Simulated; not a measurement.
# The vacancy V_Zn in ZnS (F-43m) at charge −2

One charge state (−2) of a vacancy in ZnS (F-43m), run in a cell of 54 host atoms with 1 Zn taken out.

Calculated with an electronic-structure code; plane-wave PAW DFT, r2SCAN; relaxation and single points of a defect supercell at fixed charge in a uniform background.

**1. The structure**

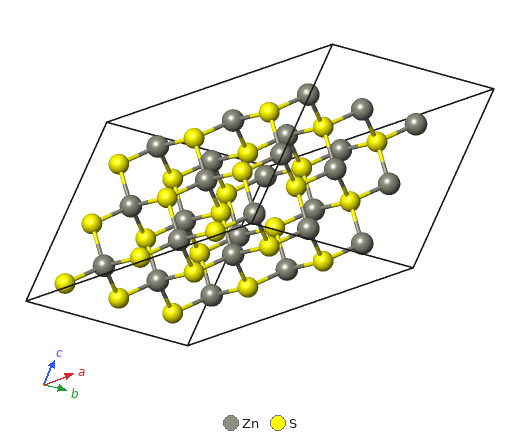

Start, viewed from a free direction; zinc grey, sulfur yellow.

The cell holds 53 atoms: 26 Zn and 27 S. Cell: a = 11.435 Å, b = 11.435 Å, c = 11.435 Å, α = 60.0°, β = 60.0°, γ = 60.0°. It derives from ZnS (space group F-43m). Nearest the centre at fractional (0.667, 0.333, 0.667): S22 at 2.33 Å, S40 at 2.33 Å, S28 at 2.33 Å, S24 at 2.33 Å, Zn50 at 3.81 Å, Zn43 at 3.81 Å, Zn35 at 3.81 Å, Zn11 at 3.81 Å. The cell carries charge −2.

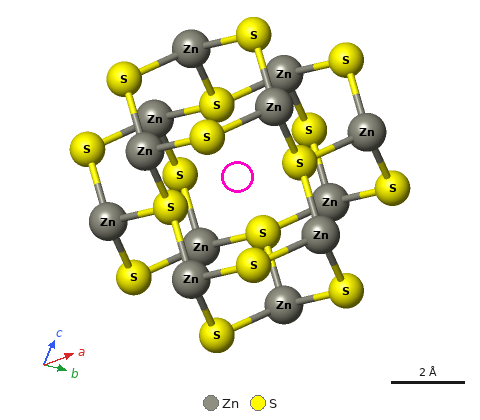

The atoms within 5 Å of the centre. A ring marks the centre wherever it is empty.

The host's dielectric constants go in as inputs: 6.09 for the electrons alone, 9.21 with the ions, computed on the host (DFPT, PBEsol, on the r2SCAN cell), and a cell off the functional's own equilibrium shifts the ionic part.

The cell's shortest repeat is 11.4 Å.

**2. Geometry, r2SCAN**

Each atom starts 0.05 Å or so off its site in a random direction: a symmetric start keeps its symmetry, and would miss off-centre moves and Jahn–Teller distortions. Forces are taken at one point at (¼, ¼, ¼). The cell holds 2 electrons more than the neutral one, with a uniform background that keeps it neutral on the whole.

The input, qm2.relax/input.yaml:

```yaml
crystal:
  lattice:
    - [0.0, 8.08548368, 8.08548368]
    - [8.08548368, 0.0, 8.08548368]
    - [8.08548368, 8.08548368, 0.0]
  atoms:
    - { symbol: Zn, position: [0.0, 0.0, 0.0] }
    - { symbol: S, position: [0.25, 0.25, 0.25] }
    - { symbol: Zn, position: [0.0, 0.0, 0.33333333] }
    - { symbol: S, position: [0.25, 0.25, 0.58333333] }
    - { symbol: Zn, position: [0.0, 0.0, 0.66666667] }
    - { symbol: S, position: [0.25, 0.25, 0.91666667] }
    - { symbol: Zn, position: [0.0, 0.33333333, 0.0] }
    - { symbol: S, position: [0.25, 0.58333333, 0.25] }
    - { symbol: Zn, position: [0.0, 0.33333333, 0.33333333] }
    - { symbol: S, position: [0.25, 0.58333333, 0.58333333] }
    - { symbol: Zn, position: [0.0, 0.33333333, 0.66666667] }
    - { symbol: S, position: [0.25, 0.58333333, 0.91666667] }
    - { symbol: Zn, position: [0.0, 0.66666667, 0.0] }
    - { symbol: S, position: [0.25, 0.91666667, 0.25] }
    - { symbol: Zn, position: [0.0, 0.66666667, 0.33333333] }
    - { symbol: S, position: [0.25, 0.91666667, 0.58333333] }
    - { symbol: Zn, position: [0.0, 0.66666667, 0.66666667] }
    - { symbol: S, position: [0.25, 0.91666667, 0.91666667] }
    - { symbol: Zn, position: [0.33333333, 0.0, 0.0] }
    - { symbol: S, position: [0.58333333, 0.25, 0.25] }
    - { symbol: Zn, position: [0.33333333, 0.0, 0.33333333] }
    - { symbol: S, position: [0.58333333, 0.25, 0.58333333] }
    - { symbol: Zn, position: [0.33333333, 0.0, 0.66666667] }
    - { symbol: S, position: [0.58333333, 0.25, 0.91666667] }
    - { symbol: Zn, position: [0.33333333, 0.33333333, 0.0] }
    - { symbol: S, position: [0.58333333, 0.58333333, 0.25] }
    - { symbol: Zn, position: [0.33333333, 0.33333333, 0.33333333] }
    - { symbol: S, position: [0.58333333, 0.58333333, 0.58333333] }
    - { symbol: Zn, position: [0.33333333, 0.33333333, 0.66666667] }
    - { symbol: S, position: [0.58333333, 0.58333333, 0.91666667] }
    - { symbol: Zn, position: [0.33333333, 0.66666667, 0.0] }
    - { symbol: S, position: [0.58333333, 0.91666667, 0.25] }
    - { symbol: Zn, position: [0.33333333, 0.66666667, 0.33333333] }
    - { symbol: S, position: [0.58333333, 0.91666667, 0.58333333] }
    - { symbol: Zn, position: [0.33333333, 0.66666667, 0.66666667] }
    - { symbol: S, position: [0.58333333, 0.91666667, 0.91666667] }
    - { symbol: Zn, position: [0.66666667, 0.0, 0.0] }
    - { symbol: S, position: [0.91666667, 0.25, 0.25] }
    - { symbol: Zn, position: [0.66666667, 0.0, 0.33333333] }
    - { symbol: S, position: [0.91666667, 0.25, 0.58333333] }
    - { symbol: Zn, position: [0.66666667, 0.0, 0.66666667] }
    - { symbol: S, position: [0.91666667, 0.25, 0.91666667] }
    - { symbol: Zn, position: [0.66666667, 0.33333333, 0.0] }
    - { symbol: S, position: [0.91666667, 0.58333333, 0.25] }
    - { symbol: Zn, position: [0.66666667, 0.33333333, 0.33333333] }
    - { symbol: S, position: [0.91666667, 0.58333333, 0.58333333] }
    - { symbol: S, position: [0.91666667, 0.58333333, 0.91666667] }
    - { symbol: Zn, position: [0.66666667, 0.66666667, 0.0] }
    - { symbol: S, position: [0.91666667, 0.91666667, 0.25] }
    - { symbol: Zn, position: [0.66666667, 0.66666667, 0.33333333] }
    - { symbol: S, position: [0.91666667, 0.91666667, 0.58333333] }
    - { symbol: Zn, position: [0.66666667, 0.66666667, 0.66666667] }
    - { symbol: S, position: [0.91666667, 0.91666667, 0.91666667] }
  host:
    repeats: [3, 3, 3]
    atoms:
      - { symbol: Zn, position: [0.0, 0.0, 0.0] }
      - { symbol: S, position: [0.75, 0.75, 0.75] }
total_charge: -2
basis:
  ecutwfc: 500
  xc_grid: 2
hamiltonian:
  xc: r2scan
  pseudopotentials: { kind: paw, paw: { folder: soft_1 } }
kpoints:
  mp_grid: { grid: [1, 1, 1], shift: [0.25, 0.25, 0.25] }
scf:
  occupations: { method: fixed }
  max_iter: 100
output:
  forces: true
  charged_corrections:
    epsilon: 6.09
    static_epsilon: 9.21
    defect_position: [0.666667, 0.333333, 0.666667]
relax:
  f_tol: 0.02
  max_steps: 80
  random_displacement: { amplitude: 0.05, seed: 2652 }
checkpoint:
  write: "../qm2.relax.run"
  compress: false
  write_wavefunctions: true
  write_every: 100000
```

Command:

```bash
$ dft run input.yaml --threads 4 --pin off --max-ram 15073MiB --backend cpu --events-out ev --progress --plain --runs-dir out
```

Numbers of over 12 decimals in the logs are rounded to 6 here.

Log:

```text
[... repeated set-up lines and file paths are left out, and long positions are rounded to six places ...]
Engine: dft, aarch64-unknown-linux-gnu
Pseudopotentials: kind: paw
Pseudopotential: Zn, paw, valence charge 12, recommended cutoff 500 eV (meta_gga), soft_1/Zn.paw
Pseudopotential: S, paw, valence charge 6, recommended cutoff 500 eV (meta_gga), soft_1/S.paw
Functional definition: r2SCAN
  parameter k0 = 0.174
  parameter k1 = 0.065
  parameter a1 = 4.9479
  exchange = r2scan_x(k0 = k0, k1 = k1, a1 = a1)
  correlation = r2scan_c
Crystal: 53 atoms, lattice volume = 1057.178 Å³
Basis set: ecut = 500 eV, 26813 PW (Γ), exchange–correlation on 180×180×180 points (8 copies of the dense FFT grid, shifted against one another)
Bands: 291, of which v1, the nominal top of the filled ones, is band 238 counted from 1 (237 counted from 0)
Symmetry: 1 space group operations
k-points: 1
Non-local potential: Zn, projectors of the file, l = 0: 2, l = 1: 2, l = 2: 3, l = 3: 1
Non-local potential: S, projectors of the file, l = 0: 2, l = 1: 2, l = 2: 1
PAW form: soft (Blöchl's): semilocal exchange-correlation on the pseudo side does not see the compensation charge
PAW frozen core: Zn, regenerated for the run's functional (the file was generated under x = pbe(κ = 0.804, μ = 0.219515), c = pbe(β = 0.066725))
PAW frozen core: S, regenerated for the run's functional (the file was generated under x = pbe(κ = 0.804, μ = 0.219515), c = pbe(β = 0.066725))
PAW one-centre angular grid: Zn, 590 points (default); XC on 160 Gauss nodes
PAW one-centre angular grid: S, 302 points (default); XC on 160 Gauss nodes
Initial density: superposition of atomic densities (chi_scale 0.1, normalization cell, long waves kept (reshape's long-wave potential 0.16 eV rms))
Initial wavefunctions: pseudopotential atomic-orbital guess
Functional: x = r2scan, c = r2scan; τ floored in thin density (d = 2e-4 eV/Å³)
iter 1 solved again at ethr=2.38e-3 eV; its pass at ethr=3.10e-3 eV (dr2=1.14e1 eV) is discarded
SCF iter   1: F=—  HF=-110958.113539 eV  |F-HF|=—  |Δ(HF+E_count)|=         —  Δρ=3.92e-2  dr2=1.14e1  dr2_τ=4.91e-1  ethr=2.38e-3  ⟨swp⟩=1.0  Hψ=1391  notcnv=0  defer=45
preconditioner: auto → Resta (q_TF=auto, 2.389 Å⁻¹)  ε∞=5.6  [insulator: Δε(μ)=3.041 eV  Ē_g=11.616 eV  n_scr=258 (ndim 8)  ℏωp=24.9 eV  f_vac=0.003  ε∞_Penn≈5.6]
SCF iter   2: F=—  HF=-110958.233499 eV  |F-HF|=—  |Δ(HF+E_count)|=   1.20e-1  Δρ=1.89e-2  dr2=3.32e0  dr2_τ=3.07e-2  ethr=2.38e-3  ⟨swp⟩=3.0  Hψ=481  notcnv=0  defer=50
SCF iter   3: F=—  HF=-110958.713550 eV  |F-HF|=—  |Δ(HF+E_count)|=   4.80e-1  Δρ=1.27e-2  dr2=9.48e-1  dr2_τ=1.19e-2  ethr=6.98e-4  ⟨swp⟩=2.0  Hψ=537  notcnv=0  defer=51
SCF iter   4: F=—  HF=-110958.402929 eV  |F-HF|=—  |Δ(HF+E_count)|=   3.11e-1  Δρ=2.41e-3  dr2=5.80e-2  dr2_τ=1.17e-3  ethr=1.99e-4  ⟨swp⟩=3.0  Hψ=460  notcnv=0  defer=51
SCF iter   5: F=—  HF=-110958.414550 eV  |F-HF|=—  |Δ(HF+E_count)|=   1.16e-2  Δρ=5.99e-4  dr2=4.80e-3  dr2_τ=1.93e-4  ethr=1.22e-5  ⟨swp⟩=2.0  Hψ=535  notcnv=0  defer=51
SCF iter   6: F=—  HF=-110958.416497 eV  |F-HF|=—  |Δ(HF+E_count)|=   1.95e-3  Δρ=3.22e-4  dr2=6.92e-4  dr2_τ=7.83e-6  ethr=1.01e-6  ⟨swp⟩=2.0  Hψ=481  notcnv=0  defer=51
SCF iter   7: F=—  HF=-110958.416292 eV  |F-HF|=—  |Δ(HF+E_count)|=   2.05e-4  Δρ=1.61e-4  dr2=2.01e-4  dr2_τ=2.20e-6  ethr=1.45e-7  ⟨swp⟩=2.0  Hψ=457  notcnv=0  defer=51
SCF iter   8: F=—  HF=-110958.416293 eV  |F-HF|=—  |Δ(HF+E_count)|=   1.32e-6  Δρ=4.12e-5  dr2=2.73e-5  dr2_τ=8.54e-7  ethr=4.22e-8  ⟨swp⟩=2.0  Hψ=461  notcnv=0  defer=51
SCF iter   9: F=-110958.416296 eV  HF=-110958.416297 eV  |F-HF|=9.49e-7  |Δ(HF+E_count)|=   3.18e-6  Δρ=1.38e-5  dr2=2.68e-6  dr2_τ=3.08e-8  ethr=2.10e-9  ⟨swp⟩=5.0  Hψ=1012  notcnv=0
SCF 1 converged in 9 iterations: F = -110958.416296 eV  dr2 = 2.68e-6
  greatest PAW one-centre occupation: 0.984 electrons in one spin orbital (limit 2), on the Zn atom at site 42 (counted from 0), in its partial waves of l = 2
relax step   1: F+E_penalty+E_count = -110958.41629559 eV  Δ(F+E_penalty+E_count) = +0.000e0 eV  max|allowed force component| = 1.016e0 eV/Å  Δτ_max = 0.0000 Å  (9 SCF iters, dr2 threshold 1.00e-5 eV, accepted)
[... the SCF cycles and remarks between the steps are left out from here to the last step ...]
relax step   2: F+E_penalty+E_count = -110959.20839630 eV  Δ(F+E_penalty+E_count) = -7.921e-1 eV  max|allowed force component| = 5.360e-1 eV/Å  Δτ_max = 0.0953 Å  (6 SCF iters, dr2 threshold 6.45e-5 eV, accepted)
relax step   3: F+E_penalty+E_count = -110959.44818197 eV  Δ(F+E_penalty+E_count) = -2.398e-1 eV  max|allowed force component| = 7.038e-2 eV/Å  Δτ_max = 0.0866 Å  (6 SCF iters, dr2 threshold 1.80e-5 eV, accepted)
relax step   4: F+E_penalty+E_count = -110959.45144927 eV  Δ(F+E_penalty+E_count) = -3.267e-3 eV  max|allowed force component| = 7.901e-2 eV/Å  Δτ_max = 0.0656 Å  (9 SCF iters, accepted)
SCF iter   1: F=—  HF=-110959.447226 eV  |F-HF|=—  |Δ(HF+E_count)|=         —  Δρ=6.27e-4  dr2=3.27e-3  dr2_τ=1.49e-2  ethr=9.94e-6  ⟨swp⟩=6.0  Hψ=731  notcnv=0  defer=51
SCF iter   2: F=—  HF=-110959.455422 eV  |F-HF|=—  |Δ(HF+E_count)|=   8.20e-3  Δρ=3.62e-4  dr2=8.78e-4  dr2_τ=4.38e-5  ethr=6.87e-7  ⟨swp⟩=3.0  Hψ=623  notcnv=0  defer=51
SCF iter   3: F=—  HF=-110959.455582 eV  |F-HF|=—  |Δ(HF+E_count)|=   1.60e-4  Δρ=1.10e-4  dr2=1.36e-4  dr2_τ=3.58e-6  ethr=1.84e-7  ⟨swp⟩=2.0  Hψ=461  notcnv=0  defer=48
SCF iter   4: F=—  HF=-110959.455599 eV  |F-HF|=—  |Δ(HF+E_count)|=   1.66e-5  Δρ=5.32e-5  dr2=2.19e-5  dr2_τ=2.50e-7  ethr=2.87e-8  ⟨swp⟩=2.0  Hψ=477  notcnv=0  defer=45
SCF iter   5: F=—  HF=-110959.456229 eV  |F-HF|=—  |Δ(HF+E_count)|=   6.30e-4  Δρ=2.27e-5  dr2=5.79e-6  dr2_τ=7.95e-8  ethr=4.60e-9  ⟨swp⟩=2.0  Hψ=457  notcnv=0  defer=45
SCF iter   6: F=—  HF=-110959.456229 eV  |F-HF|=—  |Δ(HF+E_count)|=   1.73e-7  Δρ=7.23e-6  dr2=7.48e-7  dr2_τ=1.23e-8  ethr=1.22e-9  ⟨swp⟩=2.0  Hψ=461  notcnv=0  defer=45
SCF iter   7: F=-110959.456229 eV  HF=-110959.456229 eV  |F-HF|=3.10e-8  |Δ(HF+E_count)|=   1.01e-7  Δρ=2.16e-6  dr2=5.52e-8  dr2_τ=9.28e-10  ethr=2.10e-11  ⟨swp⟩=3.0  Hψ=1250  notcnv=0
SCF 5 converged in 7 iterations: F = -110959.456229 eV  dr2 = 5.52e-8
relax step   5: F+E_penalty+E_count = -110959.45622881 eV  Δ(F+E_penalty+E_count) = -4.780e-3 eV  max|allowed force component| = 1.217e-2 eV/Å  Δτ_max = 0.0375 Å  (7 SCF iters, accepted)
NSCF: frozen V_eff on 1 k-points
the band table was solved once a step of the walk had ended and its energy, with any forces and stress, was formed, with the checks that follow a solve (1311 applications of the Hamiltonian). They found nothing against the state; [...]
iter 1 solved again at ethr=1.16e-11 eV; its pass at ethr=3.10e-3 eV (dr2=5.51e-8 eV) is discarded
SCF iter   1: F=—  HF=-110959.456229 eV  |F-HF|=—  |Δ(HF+E_count)|=         —  Δρ=2.16e-6  dr2=5.51e-8  dr2_τ=9.32e-10  ethr=1.16e-11  ⟨swp⟩=1.0  Hψ=809  notcnv=0
SCF iter   2: F=-110959.456229 eV  HF=-110959.456229 eV  |F-HF|=4.32e-9  |Δ(HF+E_count)|=   5.09e-9  Δρ=1.25e-6  dr2=2.39e-8  dr2_τ=2.34e-10  ethr=1.16e-11  ⟨swp⟩=4.0  Hψ=877  notcnv=0
SCF 6 converged in 2 iterations: F = -110959.456229 eV  dr2 = 2.39e-8
NSCF: frozen V_eff on 1 k-points
the band table was solved once a step of the walk had ended and its energy, with any forces and stress, was formed, with the checks that follow a solve (891 applications of the Hamiltonian). They found nothing against the state; [...]
SCF converged after 2 iterations
Free energy (F): -110959.456229 eV
Harris-Foulkes:  -110959.456229 eV  (|F-HF|=4.32e-9)
Internal energy: -110959.456229 eV  (E = F + TS)
E sigma→0 (E₀):  -110959.456229 eV
Fermi energy:    5.620031 eV
--- Per-component energies (eV) ---
  E_band       = -133.592585
  E_kinetic    = 6682.455399
  E_local      = -60060.282076  (includes V_loc(G=0)·N_el)
  E_nonlocal   = 22426.570554
  E_hartree    = 23014.578403
  E_xc         = -4104.066861
  E_vxc        = -3766.109010  (∫ρ·V_xc dr)
  E_paw        = -66491.440366  (= ΣΔE_a)
  E_vpaw       = -11628.436363  (= ΣTr[D̂ρ^β])
  E_aug_tail   = 0.001829  (compensation charges beyond the density's cutoff)
  E_vtau       = 183.047543  (kinetic-family band-sum trace: ∫τ·v_τ [+ j·A + Jᵃ·Aᵃ] dr)
  E_ewald      = -32419.561371
  E_core_change = -7.711740  (= ΣΔE_core)
  E_smearing   = -0.000000  (= −TS)
  E_closure    = -0.000000  (closes the sum)
  E_deformation_potential = -23.386557  (in the stress; not in F)
  Σ components = -110959.456229   (vs F -110959.456229, Δ=0.00e0)
--- Forces (eV/Å), atoms counted from 1 ---
  atom   1  Zn    -0.00151096     0.00667416    -0.00237709
  atom   2  S      0.00710163    -0.00090112     0.00723318
  [... 8 atoms left out ...]
  atom  11  Zn    -0.00472885     0.00475977    -0.00525259
  [... 10 atoms left out ...]
  atom  22  S      0.00692065    -0.00281086     0.00009850
  [... 1 atom left out ...]
  atom  24  S      0.00866122     0.00112820     0.00530152
  atom  25  Zn    -0.00182913    -0.00060394    -0.00513460
  [... 2 atoms left out ...]
  atom  28  S      0.00631436    -0.00450431     0.00511093
  [... 6 atoms left out ...]
  atom  35  Zn    -0.00067433    -0.00132499    -0.00293081
  [... 4 atoms left out ...]
  atom  40  S      0.00630112     0.00189138     0.01219350
  [... 2 atoms left out ...]
  atom  43  Zn    -0.00342147     0.00122951    -0.00557732
  [... 6 atoms left out ...]
  atom  50  Zn    -0.00527935     0.00452939    -0.00014062
  [... 1 atom left out ...]
  atom  52  Zn     0.00031261     0.00640570    -0.00451039
  [... 1 atom left out ...]
  max |Σ_I F_I| component: 8.35e-4 eV/Å
--- Charged-cell corrections in eV (Makov–Payne, q = -2.000 e, ε = 9.210) ---
  F (periodic)     = -110959.456229  (uncorrected; the corrections below are reported, never added to it)
  E_corr1          = +0.886569  (monopole, q²α_M/2εL)
  F Makov-Payne    = -110958.569660  (F + E_corr1; no measured alignment; for a localised charge, not one spread in a band: unchecked)
  no potential alignment in this run, which stands beside a crystal: run the host's input off dft write-host-input, and read the two finished runs by dft place-levels (neither reads a slab, a wire or a sheet, whose cell leaves a vacuum)
--- Band table (eV) ---
  k-point 0: bands = ["-8.2859", "-7.9042", "-7.7337", "-7.7168", [... 283 left out ...] "12.4619", "12.6808", "12.6822", "12.7611"]
--- Relaxed structure (5 steps of the walk, 5 accepted, 0 SCFs on fresh bases) ---
  F+E_penalty+E_count = -110959.45622881 eV   max|allowed force component| = 1.217e-2 eV/Å
  atoms:
    - { symbol: Zn, position: [-0.001384, 0.000933, -0.001440] }
    - { symbol: S, position: [0.249786, 0.250499, 0.250085] }
    [... 8 atoms left out ...]
    - { symbol: Zn, position: [-0.001868, 0.328917, 0.662486] }
    [... 10 atoms left out ...]
    - { symbol: S, position: [0.587275, 0.253422, 0.587373] }
    [... 1 atom left out ...]
    - { symbol: S, position: [0.585113, 0.251169, 0.911445] }
    - { symbol: Zn, position: [0.343010, 0.328878, -0.001804] }
    [... 2 atoms left out ...]
    - { symbol: S, position: [0.585280, 0.577119, 0.585289] }
    [... 6 atoms left out ...]
    - { symbol: Zn, position: [0.343148, 0.664075, 0.662806] }
    [... 4 atoms left out ...]
    - { symbol: S, position: [0.911154, 0.251150, 0.585348] }
    [... 2 atoms left out ...]
    - { symbol: Zn, position: [0.662602, 0.328844, -0.001832] }
    [... 6 atoms left out ...]
    - { symbol: Zn, position: [0.662461, 0.664364, 0.343173] }
    [... 1 atom left out ...]
    - { symbol: Zn, position: [0.662624, 0.664587, 0.662290] }
    [... 1 atom left out ...]
```

Elapsed: 2.8 min, on 4 threads of Arm Neoverse V2, shared host; peak memory 2.8 GiB.

The steps of the relaxation:

```csv
step,energy less that of the first step (eV),largest force component (eV/Å)
1,0.0000,1.0159
2,-0.7921,0.5360
3,-1.0319,0.0704
4,-1.0352,0.0790
5,-1.0399,0.0122
```

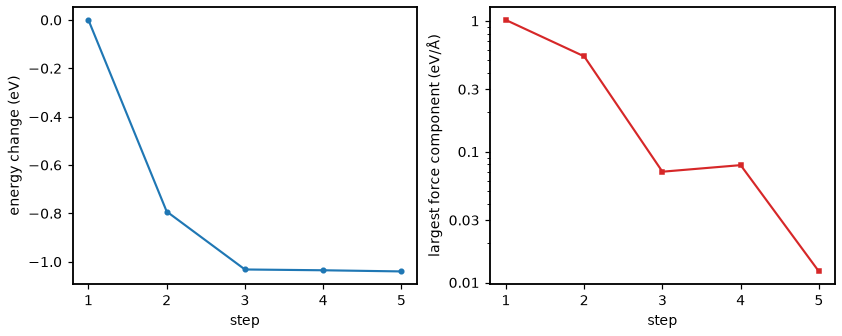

Energy and largest force along the relaxation.

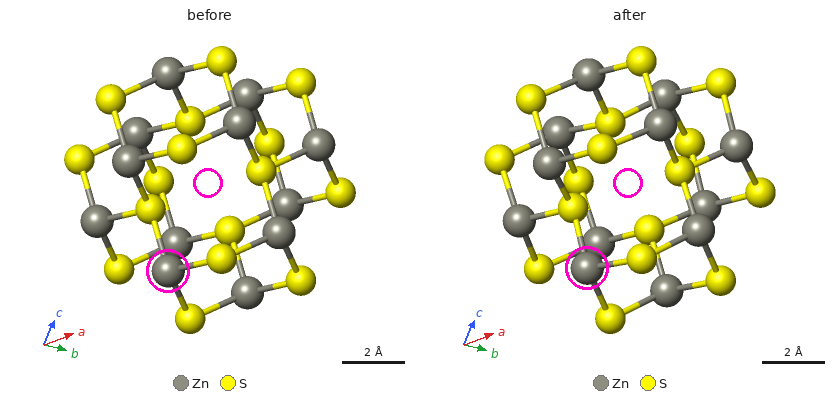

Before and after: the atoms that start within 5 Å of the centre. Zn45, which moves most, is ringed if it is among them. A ring with no atom in it marks the empty centre.

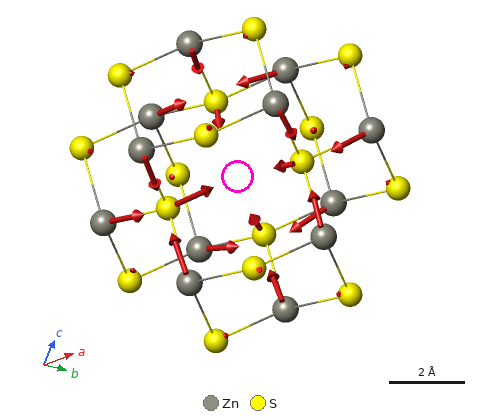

Displacements in the relaxation from the typed sites near the centre, exaggerated, the mean shift taken out; the longest in the cell stands for 0.11 Å. A ring marks the centre wherever it is empty.

The atoms that moved most (Å, from the sites as typed, ahead of the random displacement, the mean shift of all atoms taken out):

```csv
atom,dx,dy,dz,length
Zn45,0.059,0.058,-0.066,0.106
Zn41,0.058,-0.064,0.059,0.105
Zn29,-0.066,0.057,0.057,0.104
S22,0.060,0.060,0.059,0.103
Zn52,-0.053,-0.073,-0.050,0.103
Zn11,-0.070,-0.054,-0.051,0.102
Zn43,-0.052,-0.052,-0.069,0.101
Zn9,0.044,0.058,-0.053,0.090
```

The largest force component ends at 0.0122 eV/Å, within the tolerance of 0.02 eV/Å. The energy fell by 1.04 eV, counted from the randomly displaced start.

The atoms nearest to the centre after the run:

```csv
atom,distance (Å)
S22,2.228
S28,2.276
S40,2.283
S24,2.285
Zn45,3.726
Zn29,3.728
Zn41,3.728
Zn52,3.740
Zn35,3.741
Zn11,3.742
Zn43,3.742
Zn50,3.743
Zn9,3.743
Zn25,3.746
Zn5,3.749
Zn37,3.751
```

(Part 1 of 2 ends here.)

[Logs are printed without paths, hosts, clocks, repeated set-up lines and the standing remarks that a program may print on its own settings, such as how far it seeks lower states.]

[Hosts, paths, dates, database ids (printed as entryN), source tags and the programs' standing remarks are cut or masked in the printed files.]

[A defect's name tells the site on which it was built; relaxed atoms can leave that site.]

[For some hosts the program warned that the k-mesh of the response run may be too coarse for force constants and the static dielectric constant; such warnings are not shown here.]
